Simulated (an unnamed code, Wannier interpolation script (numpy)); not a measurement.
**PtAu: Hall response under strain**

How sensitive is the Hall response of PtAu to the lattice?

Program: the unnamed code. Level of theory: LDA, plane waves, spinors with spin–orbit coupling; Wannier interpolation. Results are calculated unless marked as measured.

### 1. Set-up

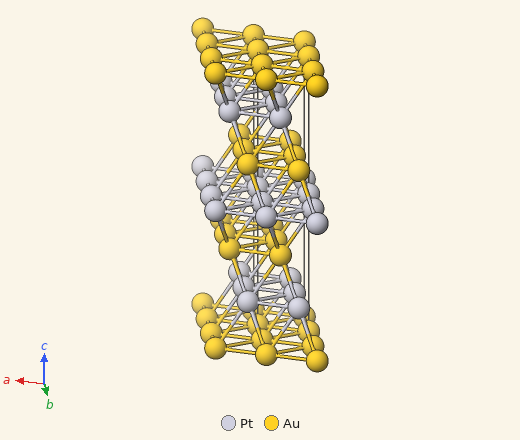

Start, viewed from a free direction; platinum light grey, gold yellow. 2×3×1 cells are drawn. This picture shows the conventional cell, with its axes. Some periodic images of atoms are drawn too.

The cell is taken from the Materials Project. The cell comes from a database of computed structures and need not be a phase that has been made.

### 2. Self-consistent run, the unnamed code

A spin Hall current needs spin–orbit coupling here, so the states are spinors from the start. The run fixes the density and the energy scale for the windows of the Wannier step. A path through the zone is solved too, as a test for the model.

Contents of input.yaml:

```yaml
crystal:
  lattice:
    - [1.409647813, 0.8138605443, 4.7534057247]
    - [-1.409647813, 0.8138605443, 4.7534057247]
    - [0.0, -1.6277210886, 4.7534057247]
  atoms:
    - { symbol: Pt, position: [0.5, 0.5, 0.5] }
    - { symbol: Au, position: [0.0, 0.0, 0.0] }
kpoints:
  mp_grid: { grid: [9, 9, 9] }
  band_path:
    path:
      - [0.0, 0.0, 0.0]
      - [0.5, 0.5, 0.5]
      - [0.8137899856, 0.1862100144, 0.5]
      - [0.5, -0.1862100144, 0.1862100144]
      - [0.5, 0.0, 0.0]
      - [0.0, 0.0, 0.0]
    npoints: 15
scf:
  occupations: { method: fermi_dirac, width: 0.05 }
  n_extra_bands: 17
  max_iter: 120
hamiltonian:
  xc: lda
magnetization:
  noncollinear: true
  spin_orbit: true
output:
  write_bands: true
  eigenvalues: true
checkpoint:
  write: ck
```

On the command line:

```console
> dft run input.yaml --threads 4 --pin off --max-ram 9216MiB --backend cpu --events-out ev --progress --plain --runs-dir out
```

Numbers of over 12 decimals in the logs are rounded to 6 here.

Output:

```text
[...]
k-point 0: bands = [... 33 lower, 18.9435, 19.9756, 19.9756, 20.0662, 20.0662, 20.7788, 20.7788, 24.9789, ... 13 higher]
  k-point 1: bands = [... 33 lower, 18.8974, 19.0486, 19.0486, 20.3064, 20.3064, 22.1404, 22.1404, 25.0316, ... 13 higher]
  k-point 2: bands = [... 33 lower, 18.5452, 19.4376, 19.4376, 20.0830, 20.0830, 23.4800, 23.4800, 25.9979, ... 13 higher]
  k-point 84: bands = [... 33 lower, 18.5165, 18.7097, 18.7097, 19.8574, 19.8574, 20.3496, 20.3496, 32.1819, ... 13 higher]
[key lines of the parts left out:]
SCF converged after 9 iterations
Magnetization: |M| = 0.0000 μB,  M = (+0.0000, +0.0000, +0.0000) μB
Free energy (F): -25179.191602 eV
Fermi energy:    20.947226 eV
```

It took 7.8 s on 4 threads of Intel Xeon Platinum 8488C (Sapphire Rapids), shared host; peak memory 0.65 GiB.

Read from the output:

* Fermi energy: 20.95 eV

The run, held to time reversal, converged; its Fermi energy lies at 20.95 eV on this program's zero.

### 3. The Wannier set

The dense sums are done on a tight-binding model made from this coarse mesh. The frozen window covers the Fermi energy, where the model has to be best; the outer window reaches high to give the trial orbitals states to project on.

Trial orbitals: Pt 6s, Pt 6p, Pt 5d, Au 6s, Au 6p and Au 5d (36 spinor functions). The windows are counted from the Fermi energy of the run before: outer to 38.6 eV above it, frozen to 3.0 eV.

input.yaml, the sections that differ from step 2:

```yaml
kpoints:
  mp_grid: { grid: [9, 9, 9] }
checkpoint:
  read: ck
output:
  wannier:
    kmesh: [6, 6, 6]
    projections:
      - { species: Pt, l: s, shell: 6 }
      - { species: Pt, l: p, shell: 6 }
      - { species: Pt, l: d, shell: 5 }
      - { species: Au, l: s, shell: 6 }
      - { species: Au, l: p, shell: 6 }
      - { species: Au, l: d, shell: 5 }
    seedname: w
    disentanglement:
      window: [10.97, 59.55]
      frozen_window: [10.97, 23.95]
      conv_tol: 1.0e-07
      mix: 0.5
    minimise: true
    conv_tol: 1.0e-05
    max_iter: 1500
    write_tb: true
# crystal, scf, hamiltonian, magnetization: as in step 2
```

Output:

```text
[...]
Pt: the file doesn't list 6p, so it is added from the neutral free atom; the dataset's partial waves leave at most 1.5e-2 of an orbital's norm unspanned inside its sphere
Au: the file doesn't list 6p, so it is added from the neutral free atom; the dataset's partial waves leave at most 1.8e-2 of an orbital's norm unspanned inside its sphere
[...]
WARN: <dir> 46 periodic images of 46 elements of H(R) lie 4.88e-4 to 1.95e-3 Å beyond their element's nearest image, near the 9.77e-4 Å window within which an element is shared among its images; whether they share it moves the interpolated H(k) by 1.3e-2 eV (Frobenius norm, root mean square over the Brillouin zone); at the model's own mesh points H(k) does not change
[key lines of the parts left out:]
SCF converged after 3 iterations
Magnetization: |M| = 0.0000 μB,  M = (+0.0000, +0.0000, +0.0000) μB
Free energy (F): -25179.191602 eV
Fermi energy:    20.947173 eV
```

Run time: 45 s. Hardware: 4 threads; peak memory 1.6 GiB; 2.3 min of CPU time.

This step gave:

```
gauge-invariant spread                         : 29.06 Å²
total spread                                   : 36.51 Å²
line searches of the spread                    : 42
subspace iterations                            : 261
mean miss of frozen states between mesh points : 0.003341 eV
```

### 4. Berry-phase sums

The spin Berry curvature peaks sharply where spin–orbit coupling splits states near the Fermi energy, so the sum is repeated on finer meshes, and a temperature smooths the occupation step.

A script picks the subspace from the projections, lowers the spread by a short descent, and takes spin and orbital operators from the orthonormalised projections. Pairs of states closer than 0.02 eV are damped in the spin and orbital sums (the key broadening serves the optics alone). Meshes are rounded to multiples of the Wannier mesh, and the results are averaged over the point group, which imposes its zeros and equalities. The tops of the windows are set anew from the energies on the Wannier mesh. 

Contents of berry.in:

```
seed = w
model = projections
fermi_energy = 20.94723
temperature = 100
threads = 4
electrons = 21
meshes = 18 18 18  36 36 36  54 54 54
reduce_mesh = true
outer_window = 10.97 59.37
frozen_window = 10.97 23.95
subspace_iterations = 15
spread_steps = 150
start = atomic
broadening = 0.1
bands_file = bands.tsv
path = 0 0 0  0.5 0.5 0.5  0.81378999 0.18621001 0.5  0.5 -0.18621001 0.18621001  0.5 0 -0  0 0 0
check_window = 1.5
```

On the command line:

```console
> python berry.py berry.in
```

Output:

```text
Wannier interpolation of Berry-phase quantities

 bands 88, functions 36, k-points 216 (6 6 6), neighbours 8
 states in the outer window: 64 to 70; frozen: 20 to 24
 subspace: Omega_I = 29.3013 A^2 after 15 iterations; least singular value of the projections 8.39e-02; spread descent 65 steps; share on the trial orbitals 0.9918
 total spread 47.4996 A^2
   n      centre (A)                     spread (A^2)
   1    0.0000    0.0000    7.1301     1.5792
   2    0.0000    0.0000    7.1301     1.5792
   3    0.0000    0.0000    7.1301     2.1442
   4    0.0000    0.0000    7.1301     2.1442
   5    0.0000    0.0000    7.1301     2.1495
   6    0.0000    0.0000    7.1301     2.1495
[...]
sums are averaged over 24 operations of the point group (12 with time reversal)
 Fermi level of the model for 21 electrons at 100 K: 20.8892 eV (-58 meV from the typed one)

 bands on the path within 1.5 eV of the Fermi level: miss against the run's own, r.m.s. 3.4 meV, largest 22 meV (660 levels)
 model ready after 41 s

 anomalous Hall conductivity at the Fermi level (S/cm)
   mesh            T = 0: yz          zx          xy    |  T: yz          zx          xy       seconds   points summed
   18   18   18          0.0         0.0         0.0  |         0.0         0.0         0.0       4.8      5832
   36   36   36          0.0         0.0         0.0  |         0.0         0.0         0.0       5.4      6912
   54   54   54          0.0         0.0         0.0  |         0.0         0.0         0.0      14.0     18360
 mesh 18 18 18: spin Hall z:xy x:yz y:zx    1480.5    1573.5    1403.8; orbital     816.4   -1639.6    -749.6; Nernst   0.000   0.000   0.000
 mesh 36 36 36: spin Hall z:xy x:yz y:zx    1436.0    1576.7    1410.9; orbital     880.2   -1632.6    -735.2; Nernst   0.000   0.000   0.000
 mesh 54 54 54: spin Hall z:xy x:yz y:zx    1424.0    1574.5    1405.1; orbital     839.1   -1625.0    -757.3; Nernst   0.000   0.000   0.000
 largest part removed by the averaging on the shifted mesh 18 18 18 (noise of model and mesh): ahc 0, shc 51, ohc 55

 at the Fermi level, T = 100 K: states below 21.000, density of states 1.438 /eV a cell
[...]
plasma energies xx yy zz (eV):    7.791    7.791    4.626
[...]
spin Hall conductivity ((hbar/e) S/cm); rows current, columns field
   x       -38.9        0.0        0.0
             0.0       38.9     1574.5
             0.0    -1405.1        0.0
   y         0.0       38.9    -1574.5
            38.9        0.0        0.0
          1405.1        0.0        0.0
   z         0.0     1424.0        0.0
         -1424.0        0.0        0.0
             0.0        0.0        0.0
 orbital (atom-centred) Hall conductivity ((hbar/e) S/cm); rows current, columns field
   x       220.5        0.0        0.0
             0.0     -220.5    -1625.0
             0.0      757.3        0.0
   y         0.0     -220.5     1625.0
          -220.5        0.0        0.0
          -757.3        0.0        0.0
   z         0.0      839.1        0.0
          -839.1        0.0        0.0
             0.0        0.0        0.0
[...]
done after 65 s
```

The job ended after 65 s (4 threads; peak memory 1 GiB).

Counting electrons on the dense mesh moves the Fermi energy by -58 meV from the typed one; the mesh and smearing of the self-consistent run and the miss of the model all enter. All sums of the script use the moved value.

The model follows the run's bands within 1.5 eV of the Fermi energy to 3.4 meV r.m.s. and 22 meV at worst, inside the 50 and 400 meV that were set as limits.

On the meshes from coarse to fine the spin Hall component z:xy at 100 K reads 1480, 1436 and 1424 (hbar/e) S/cm. The last step changes it by under 1 %, so at the Fermi energy the sum has settled for this model.

T = 100 K, mesh [54, 54, 54]. The spin Hall conductivity by shift of the Fermi energy, zero at the neutral filling; values in (hbar/e) S/cm:

| shift of the Fermi energy (eV) | z:xy | x:yz | y:zx |
| --- | --- | --- | --- |
| -1.4 | 861 | 615 | 821 |
| -1.2 | 653 | 1104 | 1089 |
| -1.0 | -1.2 | 1223 | 874 |
| -0.8 | 660 | 1749 | 1244 |
| -0.6 | 1251 | 1903 | 1577 |
| -0.4 | 1492 | 1797 | 1615 |
| -0.2 | 1477 | 1649 | 1506 |
| 0.0 | 1424 | 1574 | 1405 |
| 0.2 | 1526 | 1463 | 1330 |
| 0.4 | 1448 | 1273 | 1198 |
| 0.6 | 1134 | 969 | 939 |
| 0.8 | 837 | 794 | 782 |
| 1.0 | 646 | 672 | 669 |
| 1.2 | 573 | 607 | 607 |
| 1.4 | 472 | 527 | 528 |

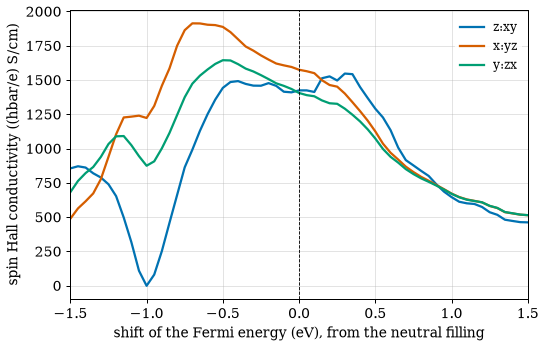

Spin Hall conductivity, plotted against shift of the Fermi energy.

### 5. The state with spin–orbit coupling, the unnamed code

The cell is changed (volume strain -0.060, counted from the unstrained cell), and the chain is run anew.

The cell differs from the one that the last finished run ended in (a 5.024 → 4.922 Å, b 5.024 → 4.922 Å, c 5.024 → 4.922 Å).

input.yaml, the sections that differ from step 3:

```yaml
crystal:
  lattice:
    - [1.38087142, 0.79724648, 4.65637022]
    - [-1.38087142, 0.79724648, 4.65637022]
    - [0.0, -1.59449297, 4.65637022]
  atoms:
    - { symbol: Pt, position: [0.5, 0.5, 0.5] }
    - { symbol: Au, position: [0.0, 0.0, 0.0] }
kpoints:
  mp_grid: { grid: [9, 9, 9] }
  band_path:
    path:
      - [0.0, 0.0, 0.0]
      - [0.5, 0.5, 0.5]
      - [0.8137899859, 0.1862100141, 0.5]
      - [0.5000000005, -0.1862100149, 0.1862100145]
      - [0.4999999998, -8.0e-10, 0.0]
      - [0.0, 0.0, 0.0]
    npoints: 15
output:
  write_bands: true
  eigenvalues: true
checkpoint:
  write: ck
# scf, hamiltonian, magnetization: as in step 3
```

On the command line:

```console
> dft run input.yaml --threads 4 --pin off --max-ram 9216MiB --backend cpu --events-out ev --progress --plain --runs-dir out
```

Output:

```text
[...]
Crystal: 2 atoms, lattice volume = 30.757 Å³
Basis set: ecut = 420 eV, 615 PW (Γ), FFT grids on a1−a3, a2−a3, a3
Bands: 54, of which v1, the nominal top of the filled ones, is band 37 counted from 1 (36 counted from 0)
Symmetry: 12 space group operations + 12 with time reversal
[...]
k-points: 85 of 729
[...]
k-point 0: bands = [... 33 lower, 20.5834, 21.5208, 21.5208, 21.8791, 21.8791, 22.5944, 22.5944, 27.2080, ... 13 higher]
  k-point 1: bands = [... 33 lower, 20.5234, 20.6871, 20.6871, 22.0948, 22.0948, 23.9852, 23.9852, 27.2355, ... 13 higher]
  k-point 2: bands = [... 33 lower, 20.1286, 21.1304, 21.1304, 21.8312, 21.8312, 25.4605, 25.4605, 28.1510, ... 13 higher]
  k-point 84: bands = [... 33 lower, 20.0632, 20.3619, 20.3619, 21.5951, 21.5951, 22.0991, 22.0991, 34.4611, ... 13 higher]
[key lines of the parts left out:]
SCF converged after 9 iterations
Magnetization: |M| = 0.0000 μB,  M = (+0.0000, +0.0000, +0.0000) μB
Free energy (F): -25179.247471 eV
Fermi energy:    22.785684 eV
```

It took 6.4 s on 4 threads; peak memory 0.67 GiB; 24 s of CPU time.

This step gave:

| Item | Value |
| --- | --- |
| Fermi energy | 22.79 eV |

The run, held to time reversal, converged; its Fermi energy lies at 22.79 eV on this program's zero.

### 6. Wannier functions

The Wannier step is made anew for this run.

Trial orbitals: Pt 6s, Pt 6p, Pt 5d, Au 6s, Au 6p and Au 5d (36 spinor functions). The windows are counted from the Fermi energy of the run before: outer to 40.2 eV above it, frozen to 3.0 eV.

input.yaml, the sections that differ from step 5:

```yaml
kpoints:
  mp_grid: { grid: [9, 9, 9] }
checkpoint:
  read: ck
output:
  wannier:
    kmesh: [6, 6, 6]
    projections:
      - { species: Pt, l: s, shell: 6 }
      - { species: Pt, l: p, shell: 6 }
      - { species: Pt, l: d, shell: 5 }
      - { species: Au, l: s, shell: 6 }
      - { species: Au, l: p, shell: 6 }
      - { species: Au, l: d, shell: 5 }
    seedname: w
    disentanglement: { window: [12.12, 63.02], frozen_window: [12.12, 25.79] }
# crystal, scf, hamiltonian, magnetization: as in step 5
```

Output:

```text
[...]
Crystal: 2 atoms, lattice volume = 30.757 Å³
Basis set: ecut = 420 eV, 615 PW (Γ), FFT grids on a1−a3, a2−a3, a3
Bands: 54, of which v1, the nominal top of the filled ones, is band 37 counted from 1 (36 counted from 0)
Symmetry: 12 space group operations + 12 with time reversal
[...]
k-points: 85 of 729
[...]
k-point 0: bands = [... 33 lower, 20.5833, 21.5208, 21.5208, 21.8790, 21.8790, 22.5944, 22.5944, 27.2080, ... 13 higher]
  k-point 1: bands = [... 33 lower, 20.5234, 20.6870, 20.6870, 22.0948, 22.0948, 23.9852, 23.9852, 27.2355, ... 13 higher]
  k-point 2: bands = [... 33 lower, 20.1286, 21.1304, 21.1304, 21.8312, 21.8312, 25.4605, 25.4605, 28.1510, ... 13 higher]
  k-point 84: bands = [... 33 lower, 20.0632, 20.3619, 20.3619, 21.5951, 21.5951, 22.0991, 22.0991, 34.4611, ... 13 higher]
[key lines of the parts left out:]
SCF converged after 3 iterations
Magnetization: |M| = 0.0000 μB,  M = (+0.0000, +0.0000, +0.0000) μB
Free energy (F): -25179.247471 eV
Fermi energy:    22.785649 eV
```

Run time: 28 s. Hardware: 4 threads; peak memory 1.5 GiB; 83 s of CPU time.

The run wrote the overlaps, projections and energies for the next step.

### 7. Berry-phase sums

The script again builds its own model from the overlaps and sums it.

Contents of berry.in:

```
seed = w
model = projections
fermi_energy = 22.78568
temperature = 100
threads = 4
electrons = 21
meshes = 18 18 18  36 36 36  54 54 54
reduce_mesh = true
outer_window = 12.12 62.13
frozen_window = 12.12 25.79
subspace_iterations = 15
spread_steps = 150
start = atomic
broadening = 0.05
bands_file = bands.tsv
path = 0 0 0  0.5 0.5 0.5  0.81378999 0.18621001 0.5  0.5 -0.18621001 0.18621001  0.5 -8e-10 0  0 0 0
check_window = 1.5
```

On the command line:

```console
> python berry.py berry.in
```

Output:

```text
Wannier interpolation of Berry-phase quantities

 bands 88, functions 36, k-points 216 (6 6 6), neighbours 8
 states in the outer window: 64 to 70; frozen: 20 to 24
 subspace: Omega_I = 29.2282 A^2 after 15 iterations; least singular value of the projections 7.67e-02; spread descent 87 steps; share on the trial orbitals 0.9915
 total spread 47.1740 A^2
   n      centre (A)                     spread (A^2)
   1   -0.0005   -0.0001    6.9844     1.5376
   2    0.0007    0.0004    6.9847     1.5376
   3    0.0000    0.0000    6.9848     2.1229
   4    0.0000    0.0000    6.9843     2.1229
   5    0.0006    0.0000    6.9846     2.1463
   6   -0.0008    0.0000    6.9846     2.1463
[...]
sums are averaged over 24 operations of the point group (12 with time reversal)
 Fermi level of the model for 21 electrons at 100 K: 22.7098 eV (-76 meV from the typed one)

 bands on the path within 1.5 eV of the Fermi level: miss against the run's own, r.m.s. 3.3 meV, largest 19 meV (652 levels)
 model ready after 49 s

 anomalous Hall conductivity at the Fermi level (S/cm)
   mesh            T = 0: yz          zx          xy    |  T: yz          zx          xy       seconds   points summed
   18   18   18          0.0         0.0         0.0  |         0.0         0.0         0.0       4.8      5832
   36   36   36          0.0         0.0         0.0  |         0.0         0.0         0.0       5.3      6912
   54   54   54          0.0         0.0         0.0  |         0.0         0.0         0.0      14.3     18360
 mesh 18 18 18: spin Hall z:xy x:yz y:zx    1435.4    1682.3    1456.0; orbital     950.4   -1558.8    -760.0; Nernst   0.000   0.000   0.000
 mesh 36 36 36: spin Hall z:xy x:yz y:zx    1391.2    1679.6    1466.2; orbital     977.0   -1573.9    -755.3; Nernst   0.000   0.000   0.000
 mesh 54 54 54: spin Hall z:xy x:yz y:zx    1391.5    1661.8    1457.9; orbital     972.5   -1628.5    -765.4; Nernst   0.000   0.000   0.000
 largest part removed by the averaging on the shifted mesh 18 18 18 (noise of model and mesh): ahc 0, shc 51, ohc 77

 at the Fermi level, T = 100 K: states below 20.998, density of states 1.415 /eV a cell
[...]
plasma energies xx yy zz (eV):    8.317    8.317    5.859
[...]
spin Hall conductivity ((hbar/e) S/cm); rows current, columns field
   x       -33.8        0.0        0.0
             0.0       33.8     1661.8
             0.0    -1457.9        0.0
   y         0.0       33.8    -1661.8
            33.8        0.0        0.0
          1457.9        0.0        0.0
   z         0.0     1391.5        0.0
         -1391.5        0.0        0.0
             0.0        0.0        0.0
 orbital (atom-centred) Hall conductivity ((hbar/e) S/cm); rows current, columns field
   x       263.2        0.0        0.0
             0.0     -263.2    -1628.5
             0.0      765.4        0.0
   y         0.0     -263.2     1628.5
          -263.2        0.0        0.0
          -765.4        0.0        0.0
   z         0.0      972.5        0.0
          -972.5        0.0        0.0
             0.0        0.0        0.0
[...]
done after 74 s
```

It took 74 s on 4 threads; peak memory 1 GiB; 2.6 min of CPU time.

Counting electrons on the dense mesh moves the Fermi energy by -76 meV from the typed one; the mesh and smearing of the self-consistent run and the miss of the model all enter. All sums of the script use the moved value.

The model follows the run's bands within 1.5 eV of the Fermi energy to 3.3 meV r.m.s. and 19 meV at worst, inside the 50 and 400 meV that were set as limits.

On the meshes from coarse to fine the spin Hall component z:xy at 100 K reads 1435, 1391 and 1392 (hbar/e) S/cm. The last step changes it by under 1 %, so at the Fermi energy the sum has settled for this model.

[end of part 1 of 2]

[Logs and program files are shortened in this print: banners, set-up blocks, solver, clock and traceback lines can be left out without a mark of their own.]

[Logs are printed without paths, hosts, clocks, repeated set-up lines and the standing remarks that a program may print on its own settings, such as how far it seeks lower states.]

[Hosts, paths, dates, database ids (printed as entryN), source tags and the programs' standing remarks are cut or masked in the printed files.]

[Where a cell is said to come from a database of computed structures, the database is the Materials Project.]

[Lattice constants of own cells that a recipe calls measured were typed without a cited source.]
